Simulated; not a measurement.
**Single-point calculation of Li₃F₃**

System: Li₃F₃ ((LiF)3 ring).
Method: RKS B97M-V/def2-TZVP.

The geometry comes from this level: B3LYP-D4/def2-TZVP.

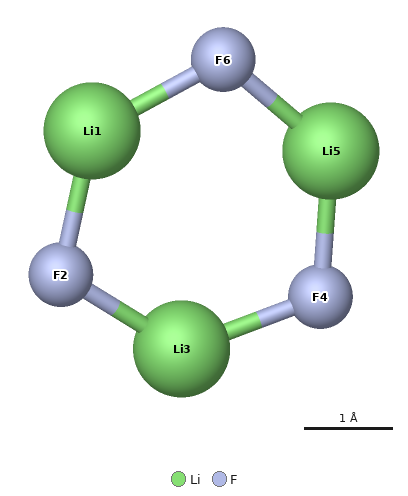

**Figure 1.** The structure (ball-and-stick view, seen at a tilt; atoms are numbered from 1 in the order of the input). Sticks mark near contacts.

## Input
```yaml
crystal:
  periodic: [false, false, false]
  atoms:
    - {symbol: Li, position_ang: [1.348412, 0.900952, 0.168937]}
    - {symbol: F, position_ang: [-0.025188, 1.450742, 1.018223]}
    - {symbol: Li, position_ang: [-1.371568, 0.433488, 0.767647]}
    - {symbol: F, position_ang: [-1.465932, -0.979474, -0.183661]}
    - {symbol: Li, position_ang: [0.023171, -1.334450, -0.936602]}
    - {symbol: F, position_ang: [1.491115, -0.471268, -0.834553]}
basis:
  gaussian: {orbitals: def2-TZVP, initial_orbitals: start.molden}
hamiltonian: {xc: {name: B97M-V}}
scf: {omitted_lower_state_checks: [starts]}
output: {orbitals: {seedname: orbitals}}
```

Launched with:
```bash
dft run in.yaml --threads 4 --pin off --events-out ev --progress --plain --max-ram 3916MiB
```

## Log
```
Functional definition: B97M-V
  name "B97M-V"
  cite "Mardirossian & Head-Gordon, J. Chem. Phys. 142, 074111 (2015) doi:10.1063/1.4907719"
  cite "Becke, J. Chem. Phys. 107, 8554 (1997) doi:10.1063/1.475007"
  cite "Vydrov & Van Voorhis, J. Chem. Phys. 133, 244103 (2010) doi:10.1063/1.3521275"
  # Of w^i u^j: cxij and so on, Table III.
  parameter cx00 = 1.000
  parameter cx01 = 1.308
  parameter cx02 = 1.901
  parameter cx10 = 0.416
  parameter cx11 = 3.070
  parameter css00 = 1.000
  parameter css02 = -1.855
  parameter css10 = -5.668
  parameter css32 = -20.497
  parameter css42 = -20.364
  parameter cos00 = 1.000
  parameter cos01 = 1.573
  parameter cos03 = -6.298
  parameter cos10 = 2.535
  parameter cos32 = -6.427
  parameter b = 6.0
  parameter c = 0.01
  gx(w, u) = cx00 + cx01*u + cx02*u^2 + (cx10 + cx11*u)*w
  gss(w, u) = css00 + css02*u^2 + css10*w + (css32*w^3 + css42*w^4)*u^2
  gos(w, u) = cos00 + cos01*u + cos03*u^3 + cos10*w + cos32*w^3*u^2
  exchange = spin_sum(e_x_unif_s*gx(b97_w, b97_u_x))
  correlation = spin_sum(e_c_pw_mod_same_spin*gss(b97_w, b97_u_same))
      + integral(e_c_pw_mod_opposite_spin*gos(b97_w_opposite, b97_u_opposite)) + vv10(b, c)
these checks for a lower state are left out or cut short: starts
855 factors; their error is unknown
mean field evaluation 1: about -8776.6877 eV, gradient 1.6e1 eV
mean field evaluation 2: about -8776.8220 eV, gradient 1.8e-1 eV
mean field evaluation 4: about -8776.8202 eV, gradient 2.7e-4 eV
mean field -8776.82023651 eV, -322.5421945494 hartree, gradient 1.7e-5 eV, S^2 0.000000; 0 other end points of the search recorded, 0 dependent functions left out
reference -8776.82032310 eV, -322.5421977314 hartree; 18, 18 occupied and 117, 117 virtual orbitals, 855 factors
Total energy: -8776.82032310 eV, -322.5421977314 hartree
Checks for a lower state left out: starts
```

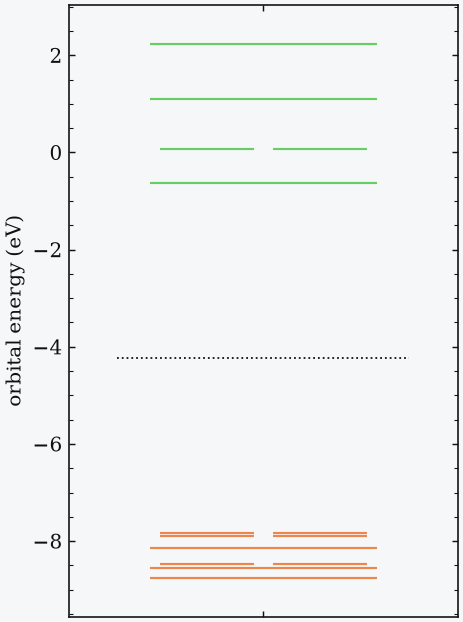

**Figure 2.** Orbital energies near the frontier; the dotted line parts filled from empty levels, and levels within 0.02 eV of each other stand side by side. Highest filled −7.84 eV, lowest empty −0.63 eV, 7.21 eV apart.

## Key numbers

- outcome: converged
- total energy: −8776.8203 eV
- SCF solution under orbital rotations: stable
- HOMO: −7.84 eV
- LUMO: −0.63 eV
- hardware: 4 threads of Arm Neoverse V1, 23 GiB of memory available, shared host
- wall time: 3.2 s (CPU time 12 s)
- peak memory: 0.22 GiB
